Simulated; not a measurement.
# Geometry relaxation, with input and output: Zr₁₅RuO₃₂ (charge +1) (part 1 of 6)

Zr₁₅RuO₃₂ (defect cell, 48 atoms in the cell, total charge +1), computed with DFT PBE, scalar-relativistic, plane waves, PAW, spin-polarised.

The structure derives from a Materials Project entry. It belongs to a series of runs on one base structure; here: Ru on a Zr site (a), charge +1, atoms relaxed at the host's cell.

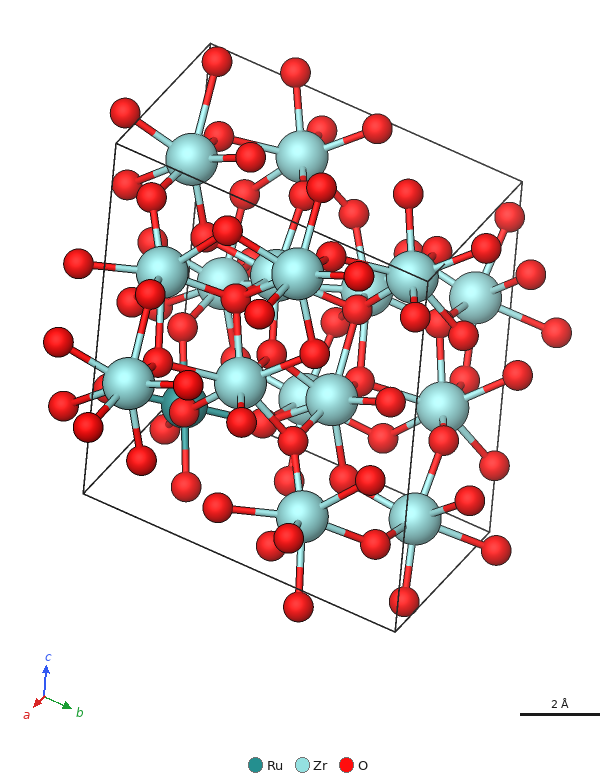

The input geometry (ball-and-stick view of the cell of the calculation, seen slightly off an axis; bonded neighbours outside the cell are drawn too). An atom can appear more than once, as a periodic image.

**The input**
```yaml
crystal:
  lattice:
    - [5.3237934916, -5.0980965199, -5.1279674169]
    - [-5.3237934916, -5.0980965199, 5.1279674169]
    - [-5.3237934916, 5.0980965199, -5.1279674169]
  atoms:
    - { symbol: Ru, position: [0.2305159364, 0.0847176627, 0.0672364308], spin: 2.0 }
    - { symbol: Zr, position: [0.764251264, 0.1176678312, 0.6110478296] }
    - { symbol: Zr, position: [0.7572821242, 0.6175101309, 0.1091236151] }
    - { symbol: Zr, position: [0.2466745035, 0.6178322959, 0.609100775] }
    - { symbol: Zr, position: [0.4915864762, 0.1050336022, 0.8507406584] }
    - { symbol: Zr, position: [0.9951274534, 0.1067719645, 0.3552930914] }
    - { symbol: Zr, position: [0.989762882, 0.5943332823, 0.8593715642] }
    - { symbol: Zr, position: [0.4914701982, 0.6055446658, 0.3625620611] }
    - { symbol: Zr, position: [0.732411859, 0.8805338135, 0.8901710699] }
    - { symbol: Zr, position: [0.2426459818, 0.8839109175, 0.3782645128] }
    - { symbol: Zr, position: [0.2447446763, 0.3786908027, 0.8961871735] }
    - { symbol: Zr, position: [0.7361826027, 0.3832030997, 0.3920897921] }
    - { symbol: Zr, position: [0.5057773435, 0.8996053534, 0.1421418455] }
    - { symbol: Zr, position: [0.0060200727, 0.8911190574, 0.6275008556] }
    - { symbol: Zr, position: [0.0078949229, 0.3952344703, 0.1427239016] }
    - { symbol: Zr, position: [0.5064006749, 0.4029085848, 0.641218472] }
    - { symbol: O, position: [0.4988827502, 0.1563115221, 0.1517802881] }
    - { symbol: O, position: [0.020127953, 0.1542957329, 0.6354276078] }
    - { symbol: O, position: [0.012229552, 0.6485235031, 0.1324149615] }
    - { symbol: O, position: [0.5064129684, 0.6617437804, 0.6454189614] }
    - { symbol: O, position: [0.2261436526, 0.8454182469, 0.018575474] }
    - { symbol: O, position: [0.7354457333, 0.8501236536, 0.5216984429] }
    - { symbol: O, position: [0.7293750639, 0.3474988198, 0.0200697809] }
    - { symbol: O, position: [0.2300145735, 0.3520949335, 0.5143513896] }
    - { symbol: O, position: [0.6663107719, 0.0376343154, 0.7650973329] }
    - { symbol: O, position: [0.1718279221, 0.0410435362, 0.2545070826] }
    - { symbol: O, position: [0.1707858208, 0.5358332872, 0.7727852611] }
    - { symbol: O, position: [0.678271527, 0.5465986913, 0.2737303752] }
    - { symbol: O, position: [0.4813189868, 0.8834586177, 0.8926811111] }
    - { symbol: O, position: [0.9864634704, 0.8764562942, 0.3799253896] }
    - { symbol: O, position: [0.9869195146, 0.3650767646, 0.8910145476] }
    - { symbol: O, position: [0.5211692868, 0.4147330538, 0.4245754661] }
    - { symbol: O, position: [0.4862173313, 0.959917177, 0.3841302347] }
    - { symbol: O, position: [0.9771082237, 0.9652385497, 0.8785535501] }
    - { symbol: O, position: [0.9772796413, 0.4609450525, 0.3791189445] }
    - { symbol: O, position: [0.481453149, 0.4581663566, 0.8837316599] }
    - { symbol: O, position: [0.7232237894, 0.8416655716, 0.1087131202] }
    - { symbol: O, position: [0.2311441244, 0.8453503636, 0.6011043557] }
    - { symbol: O, position: [0.2424528979, 0.3339081774, 0.1173548599] }
    - { symbol: O, position: [0.7377813057, 0.3449705981, 0.61800591] }
    - { symbol: O, position: [0.9097177316, 0.146263736, 0.1268019891] }
    - { symbol: O, position: [0.4132200688, 0.1494689474, 0.6239744386] }
    - { symbol: O, position: [0.4118790768, 0.6463840989, 0.1288140042] }
    - { symbol: O, position: [0.9329254729, 0.6545281714, 0.6386655496] }
    - { symbol: O, position: [0.7662407095, 0.1309126726, 0.3597765873] }
    - { symbol: O, position: [0.2615621012, 0.1215661202, 0.8570466861] }
    - { symbol: O, position: [0.262650402, 0.6252432755, 0.3567496735] }
    - { symbol: O, position: [0.766687535, 0.634008844, 0.8606233957] }
  host:
    lattice:
      - [5.3237934916, 0.0, 0.0]
      - [0.0, 5.0980965199, 0.0]
      - [0.0, 0.0, 5.1279674169]
    atoms:
      - { symbol: Zr, position: [0.0306040079, 0.7342354961, 0.7499000127] }
      - { symbol: Zr, position: [0.5306040079, 0.2657645039, 0.7499000127] }
      - { symbol: Zr, position: [0.9693959921, 0.2657645039, 0.2499000127] }
      - { symbol: Zr, position: [0.4693959921, 0.7342354961, 0.2499000127] }
      - { symbol: O, position: [0.2260007992, 0.4653950586, 0.501494449] }
      - { symbol: O, position: [0.3644645898, 0.9349556116, 0.6046065283] }
      - { symbol: O, position: [0.8644645898, 0.0650443884, 0.6046065283] }
      - { symbol: O, position: [0.7260007992, 0.5346049414, 0.501494449] }
      - { symbol: O, position: [0.1355354102, 0.9349556116, 0.1046065283] }
      - { symbol: O, position: [0.7739992008, 0.5346049414, 0.001494449] }
      - { symbol: O, position: [0.6355354102, 0.0650443884, 0.1046065283] }
      - { symbol: O, position: [0.2739992008, 0.4653950586, 0.001494449] }
total_charge: 1
basis:
  ecutwfc: 420
  xc_grid: 2
kpoints:
  mp_grid: { grid: [2, 2, 2], shift: [0.5, 0.5, 0.5] }
hamiltonian:
  xc: pbe
scf:
  occupations: { method: gaussian, width: 0.01 }
output:
  forces: true
  stress: false
  eigenvalues: true
  populations: true
  charged_corrections:
    defect_position: [0.25793225, 0.11758025, 0.10974799]
    epsilon: [[24.1194, 0.0, 0.0], [0.0, 32.312, 0.0], [0.0, 0.0, 30.5093]]
  write_density: true
  write_potential: true
  elf: true
  volumetric_format: npy
magnetization:
  spin_polarized: true
relax:
  adjacent_minimum: "off"
  f_tol: 0.025
  max_steps: 45
```

Command:
```bash
dft run input.yaml --threads 4 --pin off --max-ram 10240MiB --backend cpu --events-out ev --progress --plain --runs-dir out
```

**Log**
```
Engine: dft, x86_64-unknown-linux-gnu
Pseudopotentials: kind: paw
Pseudopotential: Ru, paw, valence charge 16, recommended cutoff 420 eV (normal), Ru.paw
Pseudopotential: Zr, paw, valence charge 12, recommended cutoff 420 eV (normal), Zr.paw
Pseudopotential: O, paw, valence charge 6, recommended cutoff 420 eV (normal), O.paw
Functional definition: PBE
  parameter kappa = 0.804
  parameter beta = 0.06672455060314922
  exchange = pbe_x(kappa = kappa, mu = beta*pi^2/3)
  correlation = pbe_c(beta = beta)
Crystal: 48 atoms, lattice volume = 556.717 Å³
Basis set: ecut = 420 eV, 10829 PW (Γ), exchange–correlation on 128×128×128 points (8 copies of the dense FFT grid, shifted against one another)
Bands: 243, of which v1, the nominal top of the filled ones, is band 194 counted from 1 (193 counted from 0)
Symmetry: 1 space group operations
Space group: P1 (ITA 1), of the structure as read, at distance tolerance 8.2e-5 Å
Magnetic group: BNS 1.1 (UNI 1), of the structure as read, at distance tolerance 8.2e-5 Å
k-points: 4 of 8 (time reversal used)
Non-local potential: Ru, projectors of the file, l = 0: 3, l = 1: 2, l = 2: 2, l = 3: 1
Non-local potential: Zr, projectors of the file, l = 0: 3, l = 1: 2, l = 2: 2, l = 3: 2
Non-local potential: O, projectors of the file, l = 0: 2, l = 1: 2, l = 2: 1
PAW form: soft (Blöchl's): semilocal exchange-correlation on the pseudo side does not see the compensation charge
PAW one-centre angular grid: Ru, 590 points (default); XC on 64 Gauss nodes
PAW one-centre angular grid: Zr, 590 points (default); XC on 64 Gauss nodes
PAW one-centre angular grid: O, 110 points (default); XC on 64 Gauss nodes
Initial density: superposition of atomic densities (chi_scale 0.1, normalization cell, long waves kept (reshape's long-wave potential 0.19 eV rms))
Starting moments: Σ|m| = 2 μB on 1 of 48 sites
Initial wavefunctions: pseudopotential atomic-orbital guess
Functional: x = pbe(κ = 0.804, μ = 0.2195149727645171), c = pbe(β = 0.06672455060314922)
SCF iter   1: F=—  HF=-86885.429259 eV  |F-HF|=—  |Δ(HF+E_count)|=         —  Δρ=3.88e-2 (↑3.74e-2 ↓3.88e-2)  dr2=5.49e1  dr2_m=3.83e-1  M=3.000 μB ∫|m|=3.067 μB  β_m=0.30  ethr=3.10e-3  ⟨swp⟩=4.8  Hψ=5933  notcnv=0  defer=114
Mixer restart at iter 1: flushing history
preconditioner: auto → Resta (q_TF=auto, 2.568 Å⁻¹)  ε∞=4.3  [insulator: Δε(μ)=0.197 eV  Ē_g=16.304 eV  σ=0.010 eV  W_gap=1.00  n_scr=156 (ndim 8)  ℏωp=29.4 eV  f_vac=0.000  D(μ)=0.00/eV (n_scr^D=0)  ε∞_Penn≈4.3]
spin=Collinear: Resta preconditioning applied to the charge; magnetization (m = ρ↑ − ρ↓) channel mixes plain (no charge-response kernel on spin).
SCF iter   2: F=—  HF=-86883.042198 eV  |F-HF|=—  |Δ(HF+E_count)|=    2.39e0  Δρ=2.34e-2 (↑2.32e-2 ↓2.34e-2)  dr2=1.49e1  dr2_m=3.23e-1  M=3.000 μB ∫|m|=3.052 μB  β_m=0.44  ethr=3.10e-3  ⟨swp⟩=2.5  Hψ=3780  notcnv=0  defer=352
SCF iter   3: F=—  HF=-86881.267562 eV  |F-HF|=—  |Δ(HF+E_count)|=    1.77e0  Δρ=1.10e-2 (↑1.10e-2 ↓9.89e-3)  dr2=2.25e0  dr2_m=5.03e-2  M=3.000 μB ∫|m|=3.084 μB  β_m=0.60  ethr=3.10e-3  ⟨swp⟩=4.5  Hψ=3096  notcnv=0  defer=351
SCF iter   4: F=—  HF=-86881.205966 eV  |F-HF|=—  |Δ(HF+E_count)|=   6.16e-2  Δρ=4.30e-3 (↑3.12e-3 ↓4.30e-3)  dr2=3.00e-1  dr2_m=7.49e-3  M=3.000 μB ∫|m|=3.124 μB  β_m=0.62  ethr=5.82e-4  ⟨swp⟩=2.5  Hψ=3180  notcnv=0  defer=351
SCF iter   5: F=—  HF=-86881.266941 eV  |F-HF|=—  |Δ(HF+E_count)|=   6.10e-2  Δρ=2.03e-3 (↑1.75e-3 ↓2.03e-3)  dr2=7.81e-2  dr2_m=2.43e-3  M=3.000 μB ∫|m|=3.121 μB  β_m=0.64  ethr=7.76e-5  ⟨swp⟩=3.0  Hψ=3585  notcnv=0  defer=351
SCF iter   6: F=—  HF=-86881.280701 eV  |F-HF|=—  |Δ(HF+E_count)|=         —  Δρ=8.01e-4 (↑8.01e-4 ↓6.44e-4)  dr2=8.91e-3  dr2_m=3.76e-4  M=3.000 μB ∫|m|=3.117 μB  β_m=0.64  ethr=2.02e-5  ⟨swp⟩=3.0  Hψ=3053  notcnv=0  defer=351
Mixer restart at iter 6: flushing history
SCF iter   7: F=—  HF=-86881.283323 eV  |F-HF|=—  |Δ(HF+E_count)|=   2.62e-3  Δρ=3.03e-4 (↑3.03e-4 ↓3.02e-4)  dr2=1.74e-3  dr2_m=5.88e-5  M=3.000 μB ∫|m|=3.117 μB  β_m=0.69  ethr=2.30e-6  ⟨swp⟩=2.0  Hψ=3621  notcnv=0  defer=351
SCF iter   8: F=—  HF=-86881.284458 eV  |F-HF|=—  |Δ(HF+E_count)|=   1.14e-3  Δρ=1.59e-4 (↑1.59e-4 ↓1.50e-4)  dr2=6.08e-4  dr2_m=9.11e-6  M=3.000 μB ∫|m|=3.117 μB  β_m=0.85  ethr=4.50e-7  ⟨swp⟩=2.0  Hψ=3188  notcnv=0  defer=351
SCF iter   9: F=—  HF=-86881.285127 eV  |F-HF|=—  |Δ(HF+E_count)|=   6.69e-4  Δρ=1.09e-4 (↑1.09e-4 ↓1.08e-4)  dr2=2.12e-4  dr2_m=5.14e-7  M=3.000 μB ∫|m|=3.117 μB  β_m=0.74  ethr=1.57e-7  ⟨swp⟩=2.0  Hψ=3520  notcnv=0  defer=351
SCF iter  10: F=—  HF=-86881.285128 eV  |F-HF|=—  |Δ(HF+E_count)|=   3.48e-7  Δρ=3.25e-5 (↑3.25e-5 ↓3.18e-5)  dr2=2.29e-5  dr2_m=6.34e-7  M=3.000 μB ∫|m|=3.117 μB  β_m=0.78  ethr=5.47e-8  ⟨swp⟩=2.0  Hψ=2935  notcnv=0  defer=351
SCF iter  11: F=-86881.285131 eV  HF=-86881.285134 eV  |F-HF|=3.01e-6  |Δ(HF+E_count)|=   6.05e-6  Δρ=1.52e-5 (↑9.08e-6 ↓1.52e-5)  dr2=4.47e-6  dr2_m=1.63e-7  M=3.000 μB ∫|m|=3.117 μB  ethr=4.04e-9  ⟨swp⟩=16.6  Hψ=17339  notcnv=0
SCF 1 converged in 11 iterations: F = -86881.285131 eV  dr2 = 4.47e-6
  greatest PAW one-centre occupation: 0.999 electrons in one spin orbital (limit 2), on the Ru atom at site 0 (counted from 0), in its partial waves of l = 0
relax step   1: F+E_penalty+E_count = -86881.28513055 eV  Δ(F+E_penalty+E_count) = +0.000e0 eV  max|allowed force component| = 1.253e0 eV/Å  Δτ_max = 0.0000 Å  (11 SCF iters, dr2 threshold 1.56e-5 eV, accepted)
Initial density: handed on by an earlier stage of this run
Starting moments: Σ|m| = 2 μB on 1 of 48 sites; this step starts from the density that it was given
Initial wavefunctions: those handed on with the density
iter 1 solved again at ethr=1.94e-5 eV; its pass at ethr=3.10e-3 eV (dr2=7.51e-2 eV) is discarded
SCF iter   1: F=—  HF=-86881.545759 eV  |F-HF|=—  |Δ(HF+E_count)|=         —  Δρ=3.48e-3 (↑3.48e-3 ↓2.72e-3)  dr2=7.61e-2  dr2_m=1.28e-2  M=3.000 μB ∫|m|=3.110 μB  β_m=0.65  ethr=1.94e-5  ⟨swp⟩=2.0  Hψ=5902  notcnv=0  defer=351
preconditioner: auto → Resta (q_TF=auto, 2.568 Å⁻¹)  ε∞=4.3  [insulator: Δε(μ)=0.808 eV  Ē_g=16.158 eV  σ=0.010 eV  W_gap=1.00  n_scr=156 (ndim 8)  ℏωp=29.4 eV  f_vac=0.010  D(μ)=0.00/eV (n_scr^D=0)  ε∞_Penn≈4.3]
spin=Collinear: Resta preconditioning applied to the charge; magnetization (m = ρ↑ − ρ↓) channel mixes plain (no charge-response kernel on spin).
SCF iter   2: F=—  HF=-86881.539051 eV  |F-HF|=—  |Δ(HF+E_count)|=   6.71e-3  Δρ=1.45e-3 (↑1.45e-3 ↓1.13e-3)  dr2=1.30e-2  dr2_m=2.27e-3  M=3.000 μB ∫|m|=3.107 μB  β_m=0.55  ethr=1.94e-5  ⟨swp⟩=2.5  Hψ=3481  notcnv=0  defer=351
SCF iter   3: F=—  HF=-86881.540094 eV  |F-HF|=—  |Δ(HF+E_count)|=   1.04e-3  Δρ=6.90e-4 (↑6.90e-4 ↓5.51e-4)  dr2=3.30e-3  dr2_m=5.85e-4  M=3.000 μB ∫|m|=3.106 μB  β_m=0.62  ethr=3.36e-6  ⟨swp⟩=2.0  Hψ=3025  notcnv=0  defer=351
SCF iter   4: F=—  HF=-86881.540978 eV  |F-HF|=—  |Δ(HF+E_count)|=   8.84e-4  Δρ=1.78e-4 (↑1.47e-4 ↓1.78e-4)  dr2=5.46e-4  dr2_m=2.98e-5  M=3.000 μB ∫|m|=3.104 μB  β_m=0.71  ethr=8.53e-7  ⟨swp⟩=2.0  Hψ=3520  notcnv=0  defer=351
SCF iter   5: F=—  HF=-86881.541118 eV  |F-HF|=—  |Δ(HF+E_count)|=   1.40e-4  Δρ=1.20e-4 (↑9.67e-5 ↓1.20e-4)  dr2=2.57e-4  dr2_m=5.60e-6  M=3.000 μB ∫|m|=3.104 μB  β_m=0.64  ethr=1.41e-7  ⟨swp⟩=2.0  Hψ=3456  notcnv=0  defer=351
SCF iter   6: F=—  HF=-86881.541096 eV  |F-HF|=—  |Δ(HF+E_count)|=   2.25e-5  Δρ=3.93e-5 (↑3.60e-5 ↓3.93e-5)  dr2=2.67e-5  dr2_m=1.66e-6  M=3.000 μB ∫|m|=3.104 μB  β_m=0.70  ethr=6.63e-8  ⟨swp⟩=2.0  Hψ=2978  notcnv=0  defer=351
SCF iter   7: F=-86881.541077 eV  HF=-86881.541098 eV  |F-HF|=2.12e-5  |Δ(HF+E_count)|=   2.24e-6  Δρ=3.88e-5 (↑2.26e-5 ↓3.88e-5)  dr2=2.47e-5  dr2_m=6.42e-7  M=3.000 μB ∫|m|=3.103 μB  ethr=6.90e-9  ⟨swp⟩=14.8  Hψ=16487  notcnv=0
SCF 2 converged in 7 iterations: F = -86881.541077 eV  dr2 = 2.47e-5
[... from here on the iterations of each SCF are left out, up to the last one ...]
relax step   2: F+E_penalty+E_count = -86881.54107659 eV  Δ(F+E_penalty+E_count) = -2.559e-1 eV  max|allowed force component| = 6.488e-1 eV/Å  Δτ_max = 0.0711 Å  (7 SCF iters, dr2 threshold 9.81e-5 eV, accepted)
[... from here on the SCF iterations and repeated set-up lines of each step are left out, up to the last step ...]
SCF 3 converged in 7 iterations: F = -86881.611521 eV  dr2 = 1.39e-5
relax step   3: F+E_penalty+E_count = -86881.61152144 eV  Δ(F+E_penalty+E_count) = -7.044e-2 eV  max|allowed force component| = 2.433e-1 eV/Å  Δτ_max = 0.0529 Å  (7 SCF iters, dr2 threshold 2.63e-5 eV, accepted)
SCF 4 converged in 6 iterations: F = -86881.633142 eV  dr2 = 5.36e-6
relax step   4: F+E_penalty+E_count = -86881.63314154 eV  Δ(F+E_penalty+E_count) = -2.162e-2 eV  max|allowed force component| = 1.713e-1 eV/Å  Δτ_max = 0.0208 Å  (6 SCF iters, dr2 threshold 8.32e-6 eV, accepted)
SCF 5 converged in 7 iterations: F = -86881.643991 eV  dr2 = 3.53e-6
relax step   5: F+E_penalty+E_count = -86881.64399115 eV  Δ(F+E_penalty+E_count) = -1.085e-2 eV  max|allowed force component| = 1.444e-1 eV/Å  Δτ_max = 0.0563 Å  (7 SCF iters, dr2 threshold 4.12e-6 eV, accepted)
SCF 6 converged in 6 iterations: F = -86881.636270 eV  dr2 = 3.63e-6
relax step   6: F+E_penalty+E_count = -86881.63627018 eV  Δ(F+E_penalty+E_count) = +7.721e-3 eV  max|allowed force component| = 2.168e-1 eV/Å  Δτ_max = 0.1206 Å  (6 SCF iters, dr2 threshold 1.03e-5 eV, rejected (line search))
SCF 7 converged in 10 iterations: F = -86881.642366 eV  dr2 = 3.04e-8
relax step   7: F+E_penalty+E_count = -86881.64236628 eV  Δ(F+E_penalty+E_count) = +1.625e-3 eV  max|allowed force component| = 1.637e-1 eV/Å  Δτ_max = 0.0499 Å  (10 SCF iters, rejected (line search))
```

A run of the PBE relaxation behind this (48 atoms in its input) took 9.2 min of wall time on 4 threads of Arm Neoverse V2, with a peak memory of 3 GiB. The machine was shared with other jobs. The program was a development build.
